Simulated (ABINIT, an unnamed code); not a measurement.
# Quasiparticle gap of AlGaN2 (P3m1) in ABINIT, part 2 of 3

Wanted: ground state, empty states, screening and self-energy for AlGaN2 (P3m1).

ABINIT 10.8.3.22 (patched build); LDA and many-body steps on it, plane waves. Known limits of the many-body steps: not at the basis limit; exchange with frozen shells missing; no spin-orbit coupling; coarse k mesh.

So far. Step 2 (Ground state): The gap is direct, at Γ.

## (3) Bands along the symmetry lines

Level of this step: DFT, LDA, plane waves, norm-conserving pseudopotentials (ABINIT).

Levels along a band path, at the cheap level, show where the edges lie and whether the meshes to come will hold them.

File run.abi:

```
acell 3*1.0 Angstrom
rprim 
  3.145282644058 -0.000000000015 0.000000000000
  -1.572641322016 2.723894671844 0.000000000000
  0.000000000000 0.000000000000 5.096893730000
ntypat 3
znucl 13 31 7
natom 4
typat 1 2 3 3
xred 
  0.000000000000 0.000000000000 0.999263770000
  0.666666666667 0.333333333333 0.497174210000
  0.666666666667 0.333333333333 0.111803640000
  0.000000000000 0.000000000000 0.628158390000
pp_dirpath "pseudos"
pseudos "Al.upf, Ga.upf, N.upf"
ecut 36
iscf -2
irdden 1
kptopt 0
nkpt 75
kpt 
  0.00000000 0.00000000 0.00000000
  0.06250000 0.00000000 0.00000000
  0.12500000 0.00000000 0.00000000
  0.18750000 0.00000000 0.00000000
  0.25000000 0.00000000 0.00000000
  0.31250000 0.00000000 0.00000000
  0.37500000 0.00000000 0.00000000
  0.43750000 0.00000000 0.00000000
  0.50000000 0.00000000 0.00000000
  0.47916667 0.04166667 0.00000000
  0.45833333 0.08333333 0.00000000
  0.43750000 0.12500000 0.00000000
  0.41666666 0.16666666 0.00000000
  0.39583333 0.20833333 0.00000000
  0.37500000 0.25000000 0.00000000
  0.35416666 0.29166666 0.00000000
  0.33333333 0.33333333 0.00000000
  0.29166666 0.29166666 0.00000000
  0.25000000 0.25000000 0.00000000
  0.20833333 0.20833333 0.00000000
  0.16666666 0.16666666 0.00000000
  0.12500000 0.12500000 0.00000000
  0.08333333 0.08333333 0.00000000
  0.04166667 0.04166667 0.00000000
  0.00000000 0.00000000 0.00000000
  0.00000000 0.00000000 0.06250000
  0.00000000 0.00000000 0.12500000
  0.00000000 0.00000000 0.18750000
  0.00000000 0.00000000 0.25000000
  0.00000000 0.00000000 0.31250000
  0.00000000 0.00000000 0.37500000
  0.00000000 0.00000000 0.43750000
  0.00000000 0.00000000 0.50000000
  0.06250000 0.00000000 0.50000000
  0.12500000 0.00000000 0.50000000
  0.18750000 0.00000000 0.50000000
  0.25000000 0.00000000 0.50000000
  0.31250000 0.00000000 0.50000000
  0.37500000 0.00000000 0.50000000
  0.43750000 0.00000000 0.50000000
  0.50000000 0.00000000 0.50000000
  0.47916667 0.04166667 0.50000000
  0.45833333 0.08333333 0.50000000
  0.43750000 0.12500000 0.50000000
  0.41666666 0.16666666 0.50000000
  0.39583333 0.20833333 0.50000000
  0.37500000 0.25000000 0.50000000
  0.35416666 0.29166666 0.50000000
  0.33333333 0.33333333 0.50000000
  0.29166666 0.29166666 0.50000000
  0.25000000 0.25000000 0.50000000
  0.20833333 0.20833333 0.50000000
  0.16666666 0.16666666 0.50000000
  0.12500000 0.12500000 0.50000000
  0.08333333 0.08333333 0.50000000
  0.04166667 0.04166667 0.50000000
  0.00000000 0.00000000 0.50000000
  0.50000000 0.00000000 0.50000000
  0.50000000 0.00000000 0.43750000
  0.50000000 0.00000000 0.37500000
  0.50000000 0.00000000 0.31250000
  0.50000000 0.00000000 0.25000000
  0.50000000 0.00000000 0.18750000
  0.50000000 0.00000000 0.12500000
  0.50000000 0.00000000 0.06250000
  0.50000000 0.00000000 0.00000000
  0.33333333 0.33333333 0.50000000
  0.33333333 0.33333333 0.43750000
  0.33333333 0.33333333 0.37500000
  0.33333333 0.33333333 0.31250000
  0.33333333 0.33333333 0.25000000
  0.33333333 0.33333333 0.18750000
  0.33333333 0.33333333 0.12500000
  0.33333333 0.33333333 0.06250000
  0.33333333 0.33333333 0.00000000
istwfk *1
nband 20
nbdbuf 2
tolwfr 1e-08
nstep 40
prtwf 0
prtvol 0
indata_prefix "in"
outdata_prefix "out"
tmpdata_prefix "tmp"
```

Launch:

```bash
$ abinit run.abi > log
```

Numbers of over 12 decimals in the logs are rounded to 6 here.

Output:

```text
.Version 10.8.3.22 of ABINIT. v10.8.2 released Aug 2026.

 Symmetries : space group P3 m 1 (#156); Bravais hP (primitive hexag.)
[... echo of the input left out ...]
== DATASET  1 ==================================================================
-   mpi_nproc: 1, omp_nthreads: -1 (-1 if OMP is not activated)

--- !DatasetInfo
iteration_state: {dtset: 1, }
dimensions: {natom: 4, nkpt: 75, mband: 20, nsppol: 1, nspinor: 1, nspden: 1, mpw: 3066, }
cutoff_energies: {ecut:  36.0, pawecutdg:  -1.0, }
electrons: {nelect:   2.60000000E+01, charge:   0.00000000E+00, occopt:   1.00000000E+00, tsmear:   1.00000000E-02, }

 Real(R)+Recip(G) space primitive vectors, cartesian coordinates (Bohr,Bohr^-1):
 R(1)=  5.9437228  0.0000000  0.0000000  G(1)=  0.1682447  0.0971361  0.0000000
 R(2)= -2.9718614  5.1474149  0.0000000  G(2)=  0.0000000  0.1942723  0.0000000
 R(3)=  0.0000000  0.0000000  9.6317332  G(3)=  0.0000000  0.0000000  0.1038235
 Unit cell volume ucvol=  2.9468102E+02 bohr^3
 Angles (23,13,12)=  9.00000000E+01  9.00000000E+01  1.20000000E+02 degrees

 getcut: wavevector=  0.0000  0.0000  0.0000  ngfft=  36  36  54
         ecut(hartree)=     36.000   => boxcut(ratio)=   2.07574

--- Pseudopotential description ------------------------------------------------
- Al Generated using ONCVPSP code by D. R. Hamann
- 13.00000   3.00000  180309                  znucl, zion, pspdat
12 -1012 2 -1 1854                            pspcod,pspxc,lmax,lloc,mmax
     nproj     2     2     2
  pspatm : epsatm=    0.57439143
         --- l  ekb(1:nproj) -->
             0    5.725870    0.726131
             1    6.190420    0.914022
             2   -4.229503   -0.925599
 pspatm: atomic psp has been read  and splines computed

- Ga Generated using ONCVPSP code by D. R. Hamann
- 31.00000  13.00000  180309                  znucl, zion, pspdat
12 -1012 2 -1 1858                            pspcod,pspxc,lmax,lloc,mmax
     nproj     2     2     2
  pspatm : epsatm=   24.58383104
         --- l  ekb(1:nproj) -->
[...]
pspatm: atomic psp has been read  and splines computed

- N Generated using ONCVPSP code by D. R. Hamann
-  7.00000   5.00000  180309                  znucl, zion, pspdat
12 -1012 1 -1 1058                            pspcod,pspxc,lmax,lloc,mmax
     nproj     2     2     0
  pspatm : epsatm=    5.30777321
         --- l  ekb(1:nproj) -->
[...]
pspatm: atomic psp has been read  and splines computed

--------------------------------------------------------------------------------

================================================================================
 prteigrs : about to open file out_EIG
 Non-SCF case, kpt    1 (  0.00000  0.00000  0.00000), residuals and eigenvalues=
  7.79E-09  2.50E-09  1.91E-09  3.33E-09  4.50E-09  9.86E-09  3.61E-09  6.02E-09
  5.44E-09  6.22E-09  4.64E-09  5.79E-09  9.72E-09  3.39E-09  6.26E-09  5.43E-09
[...]
8.70E-09  6.42E-09  9.89E-09  4.21E-05
[...]
6.1112E-01  6.4077E-01
[...]
Non-SCF case, kpt   74 (  0.33333  0.33333  0.06250), residuals and eigenvalues=
[...]
6.0154E-01  6.7109E-01
 Non-SCF case, kpt   75 (  0.33333  0.33333  0.00000), residuals and eigenvalues=
[...]
-2.1596E-01  6.2172E-03  9.2124E-03  4.8602E-02  9.0624E-02  9.9725E-02
  1.0132E-01  3.7774E-01  4.9646E-01  4.9971E-01  5.1695E-01  5.8194E-01
  6.0165E-01  6.7064E-01

--- !ResultsGS
iteration_state: {dtset: 1, }
comment   : Summary of ground state results
lattice_vectors:
- [  5.9437228,  -0.0000000,   0.0000000, ]
- [ -2.9718614,   5.1474149,   0.0000000, ]
- [  0.0000000,   0.0000000,   9.6317332, ]
lattice_lengths: [   5.94372,    5.94372,    9.63173, ]
lattice_angles: [ 90.000,  90.000, 120.000, ] # degrees, (23, 13, 12)
lattice_volume:   2.9468102E+02
convergence: {deltae:  0.000E+00, res2:  0.000E+00, residm:  9.996E-09, diffor:  0.000E+00, }
etotal    :  -9.96157716E+01
entropy   :   0.00000000E+00
fermie    :   1.97749392E-01
cartesian_stress_tensor: null
pressure_GPa: null
xred      :
- [  0.0000E+00,   0.0000E+00,   9.9926E-01, Al]
- [  6.6667E-01,   3.3333E-01,   4.9717E-01, Ga]
- [  6.6667E-01,   3.3333E-01,   1.1180E-01,  N]
- [  0.0000E+00,   0.0000E+00,   6.2816E-01,  N]
cartesian_forces: null
force_length_stats: {min: null, max: null, mean: null, }

 Integrated electronic density in atomic spheres:
 ------------------------------------------------
 Atom  Sphere_radius  Integrated_density
[...]
================================================================================

 ----iterations are completed or convergence reached----

 Mean square residual over all n,k,spin=   55.463E-10; max=  99.958E-10
 reduced coordinates (array xred) for    4 atoms
[...]
0.666666666667      0.333333333333      0.111803640000
       0.000000000000      0.000000000000      0.628158390000

 cartesian coordinates (angstrom) at end:
[...]
length scales=  1.889726125908  1.889726125908  1.889726125908 bohr
              =  1.000000000000  1.000000000000  1.000000000000 angstroms
 prteigrs : about to open file out_EIG
 Eigenvalues (hartree) for nkpt=  75  k points:
 kpt#   1, nband= 20, wtk=  1.00000, kpt=  0.0000  0.0000  0.0000 (reduced coord)
[...]
kpt#   2, nband= 20, wtk=  1.00000, kpt=  0.0625  0.0000  0.0000 (reduced coord)
[...]
kpt#   3, nband= 20, wtk=  1.00000, kpt=  0.1250  0.0000  0.0000 (reduced coord)
[...]
kpt#  74, nband= 20, wtk=  1.00000, kpt=  0.3333  0.3333  0.0625 (reduced coord)
[...]
0.51451    0.57956    0.60154    0.67109
 kpt#  75, nband= 20, wtk=  1.00000, kpt=  0.3333  0.3333  0.0000 (reduced coord)
  -0.33622   -0.30911   -0.28949   -0.28601   -0.28442   -0.24759   -0.21596    0.00622
   0.00921    0.04860    0.09062    0.09973    0.10132    0.37774    0.49646    0.49971
   0.51695    0.58194    0.60165    0.67064

== END DATASET(S) ==============================================================
================================================================================

 -outvars: echo values of variables after computation  --------
            nband          20
             nkpt          75
          spgroup         156
 [... the other variables as echoed above ...]

 Calculation completed.
```

This step gave:

```
gap                        : 2.921 eV
k of the valence top       : 0, 0, 0
k of the conduction bottom : 0, 0, 0
least direct gap           : 2.921 eV
```

The gap is 2.921 eV, as in the run before at this level.

Electronic bands along the path, in eV, zero at the top of the highest filled band:

| point | band 10 | band 11 | band 12 | band 13 | band 14 | band 15 | band 16 | band 17 |
| --- | --- | --- | --- | --- | --- | --- | --- | --- |
| Γ | -1.09 | -0.11 | 0.00 | 0.00 | 2.92 | 5.48 | 9.58 | 10.40 |
| M | -3.88 | -2.46 | -2.11 | -0.86 | 5.13 | 5.78 | 6.71 | 9.63 |
| K | -4.06 | -2.92 | -2.67 | -2.62 | 4.90 | 8.13 | 8.22 | 8.69 |
| Γ | -1.09 | -0.11 | 0.00 | 0.00 | 2.92 | 5.48 | 9.58 | 10.40 |
| A | -0.89 | -0.89 | -0.22 | -0.22 | 4.88 | 5.64 | 8.83 | 9.51 |
| L | -1.95 | -1.84 | -1.64 | -1.43 | 4.46 | 5.02 | 7.66 | 8.93 |
| H | -4.22 | -3.97 | -1.30 | -1.11 | 6.48 | 6.87 | 7.19 | 7.56 |
| A | -0.89 | -0.89 | -0.22 | -0.22 | 4.88 | 5.64 | 8.83 | 9.51 |
| jump to L | -1.95 | -1.84 | -1.64 | -1.43 | 4.46 | 5.02 | 7.66 | 8.93 |
| M | -3.88 | -2.46 | -2.11 | -0.86 | 5.13 | 5.78 | 6.71 | 9.63 |
| jump to H | -4.22 | -3.97 | -1.30 | -1.11 | 6.48 | 6.87 | 7.19 | 7.56 |
| K | -4.06 | -2.92 | -2.67 | -2.62 | 4.90 | 8.13 | 8.22 | 8.69 |

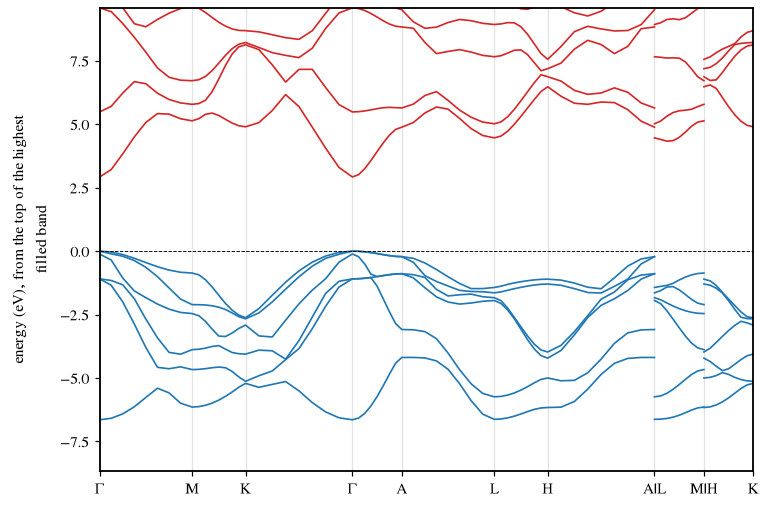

Electronic bands along the path; lines of filled and empty bands in two colours.

## (4) Empty states on the mesh, 3×3×2 mesh, 91 bands

The sums over transitions need many empty states on a uniform mesh; this step solves for them.

File run.abi:

```
acell 3*1.0 Angstrom
rprim 
  3.145282644058 -0.000000000015 0.000000000000
  -1.572641322016 2.723894671844 0.000000000000
  0.000000000000 0.000000000000 5.096893730000
ntypat 3
znucl 13 31 7
natom 4
typat 1 2 3 3
xred 
  0.000000000000 0.000000000000 0.999263770000
  0.666666666667 0.333333333333 0.497174210000
  0.666666666667 0.333333333333 0.111803640000
  0.000000000000 0.000000000000 0.628158390000
pp_dirpath "pseudos"
pseudos "Al.upf, Ga.upf, N.upf"
ecut 36
ngkpt 3 3 2
nshiftk 1
shiftk 0 0 0
kptopt 1
chksymbreak 0
iscf -2
irdden 1
istwfk *1
nband 91
nbdbuf 8
tolwfr 1e-09
nstep 60
prtvol 0
indata_prefix "in"
outdata_prefix "out"
tmpdata_prefix "tmp"
```

Launch:

```bash
$ abinit run.abi > log
```

Output:

```text
.Version 10.8.3.22 of ABINIT. v10.8.2 released Aug 2026.

 Symmetries : space group P3 m 1 (#156); Bravais hP (primitive hexag.)
[... echo of the input left out ...]
== DATASET  1 ==================================================================
-   mpi_nproc: 1, omp_nthreads: -1 (-1 if OMP is not activated)

--- !DatasetInfo
iteration_state: {dtset: 1, }
dimensions: {natom: 4, nkpt: 6, mband: 91, nsppol: 1, nspinor: 1, nspden: 1, mpw: 3066, }
cutoff_energies: {ecut:  36.0, pawecutdg:  -1.0, }
electrons: {nelect:   2.60000000E+01, charge:   0.00000000E+00, occopt:   1.00000000E+00, tsmear:   1.00000000E-02, }

 Real(R)+Recip(G) space primitive vectors, cartesian coordinates (Bohr,Bohr^-1):
 R(1)=  5.9437228  0.0000000  0.0000000  G(1)=  0.1682447  0.0971361  0.0000000
 R(2)= -2.9718614  5.1474149  0.0000000  G(2)=  0.0000000  0.1942723  0.0000000
 R(3)=  0.0000000  0.0000000  9.6317332  G(3)=  0.0000000  0.0000000  0.1038235
 Unit cell volume ucvol=  2.9468102E+02 bohr^3
 Angles (23,13,12)=  9.00000000E+01  9.00000000E+01  1.20000000E+02 degrees

 getcut: wavevector=  0.0000  0.0000  0.0000  ngfft=  36  36  54
         ecut(hartree)=     36.000   => boxcut(ratio)=   2.07574

--- Pseudopotential description ------------------------------------------------
- Al Generated using ONCVPSP code by D. R. Hamann
- 13.00000   3.00000  180309                  znucl, zion, pspdat
12 -1012 2 -1 1854                            pspcod,pspxc,lmax,lloc,mmax
     nproj     2     2     2
  pspatm : epsatm=    0.57439143
         --- l  ekb(1:nproj) -->
             0    5.725870    0.726131
             1    6.190420    0.914022
             2   -4.229503   -0.925599
 pspatm: atomic psp has been read  and splines computed

- Ga Generated using ONCVPSP code by D. R. Hamann
- 31.00000  13.00000  180309                  znucl, zion, pspdat
12 -1012 2 -1 1858                            pspcod,pspxc,lmax,lloc,mmax
     nproj     2     2     2
  pspatm : epsatm=   24.58383104
         --- l  ekb(1:nproj) -->
[...]
pspatm: atomic psp has been read  and splines computed

- N Generated using ONCVPSP code by D. R. Hamann
-  7.00000   5.00000  180309                  znucl, zion, pspdat
12 -1012 1 -1 1058                            pspcod,pspxc,lmax,lloc,mmax
     nproj     2     2     0
  pspatm : epsatm=    5.30777321
         --- l  ekb(1:nproj) -->
[...]
pspatm: atomic psp has been read  and splines computed

--------------------------------------------------------------------------------

================================================================================
 prteigrs : about to open file out_EIG
 Non-SCF case, kpt    1 (  0.00000  0.00000  0.00000), residuals and eigenvalues=
  7.65E-10  3.87E-10  1.00E-10  8.98E-10  1.08E-10  1.44E-10  2.48E-10  1.60E-10
  2.28E-10  3.87E-10  4.73E-10  1.74E-10  4.29E-10  6.18E-10  3.62E-10  6.14E-10
  2.69E-10  6.98E-10  7.26E-10  2.87E-10  8.85E-10  2.96E-10  2.42E-10  4.68E-10
[...]
-3.7211E-01 -3.2898E-01 -2.9329E-01 -2.9329E-01 -2.8342E-01 -2.8342E-01
 -2.4748E-01 -4.6487E-02  1.5754E-01  1.5754E-01  1.9356E-01  1.9775E-01
  1.9775E-01  3.0510E-01  3.9925E-01  5.4992E-01  5.8010E-01  5.8010E-01
[...]
2.6290E+00  2.6946E+00  2.7480E+00  2.7480E+00  2.7501E+00  2.7797E+00
  2.7797E+00  2.8068E+00  2.8068E+00  2.8098E+00  2.8221E+00  2.8426E+00
  2.8436E+00
 prteigrs : prtvol=0 or 1, do not print more k-points.

--- !ResultsGS
iteration_state: {dtset: 1, }
comment   : Summary of ground state results
lattice_vectors:
- [  5.9437228,  -0.0000000,   0.0000000, ]
- [ -2.9718614,   5.1474149,   0.0000000, ]
- [  0.0000000,   0.0000000,   9.6317332, ]
lattice_lengths: [   5.94372,    5.94372,    9.63173, ]
lattice_angles: [ 90.000,  90.000, 120.000, ] # degrees, (23, 13, 12)
lattice_volume:   2.9468102E+02
convergence: {deltae:  0.000E+00, res2:  0.000E+00, residm:  9.971E-10, diffor:  0.000E+00, }
etotal    :  -9.96157716E+01
entropy   :   0.00000000E+00
fermie    :   1.97749392E-01
cartesian_stress_tensor: null
pressure_GPa: null
xred      :
- [  0.0000E+00,   0.0000E+00,   9.9926E-01, Al]
- [  6.6667E-01,   3.3333E-01,   4.9717E-01, Ga]
- [  6.6667E-01,   3.3333E-01,   1.1180E-01,  N]
- [  0.0000E+00,   0.0000E+00,   6.2816E-01,  N]
cartesian_forces: null
force_length_stats: {min: null, max: null, mean: null, }

 Integrated electronic density in atomic spheres:
 ------------------------------------------------
 Atom  Sphere_radius  Integrated_density
[...]
================================================================================

 ----iterations are completed or convergence reached----

 Mean square residual over all n,k,spin=   46.862E-11; max=  99.714E-11
 reduced coordinates (array xred) for    4 atoms
[...]
0.000000000000      0.000000000000      0.628158390000

 cartesian coordinates (angstrom) at end:
    1      0.000000     0.000000     5.093141
    2      1.572641     0.907965     2.534044
    3      1.572641     0.907965     0.569851
    4      0.000000     0.000000     3.201657
 length scales=  1.889726125908  1.889726125908  1.889726125908 bohr
              =  1.000000000000  1.000000000000  1.000000000000 angstroms
 prteigrs : about to open file out_EIG
 Eigenvalues (hartree) for nkpt=   6  k points:
 kpt#   1, nband= 91, wtk=  0.05556, kpt=  0.0000  0.0000  0.0000 (reduced coord)
[...]
2.51224    2.57121    2.58792    2.58792    2.60946    2.62896    2.62896    2.69460
   2.74802    2.74802    2.75007    2.77969    2.77969    2.80677    2.80678    2.80978
   2.82207    2.84261    2.84355
 prteigrs : prtvol=0 or 1, do not print more k-points.

== END DATASET(S) ==============================================================
================================================================================

 -outvars: echo values of variables after computation  --------
            nband          91
             nkpt           6
          spgroup         156
 [... the other variables as echoed above ...]

 Calculation completed.
```

This step gave:

- gap: 2.921 eV
- k of the valence top: 0, 0, 0
- k of the conduction bottom: 0, 0, 0
- least direct gap: 2.921 eV
- k points computed: 6
- lowest point of the top converged band, above the valence top: 69.1390 eV

On this mesh the gap is 2.921 eV.

(Continued in part 3 of 3.)

[Paths, hosts, dates, memory and timing lines, banners, echoed tables and standing remarks are left out of the program output.]

[Logs are printed without paths, hosts, clocks, repeated set-up lines and the standing remarks that a program may print on its own settings, such as how far it seeks lower states.]

[Runs of the session that timed out or met a known fault of the program may be left out.]

[Hosts, paths, dates, database ids (printed as entryN), source tags and the programs' standing remarks are cut or masked in the printed files.]

[G0W0 gaps are taken among the corrected bands and points alone; a level outside them can change the order at an edge.]

[Where the unnamed code stands beside ABINIT at settings called matched, ABINIT's density can come from a denser mesh and the files from another edition; pairs whose starting gaps differed by over 0.03 eV were left out, so agreement reads better than it is.]
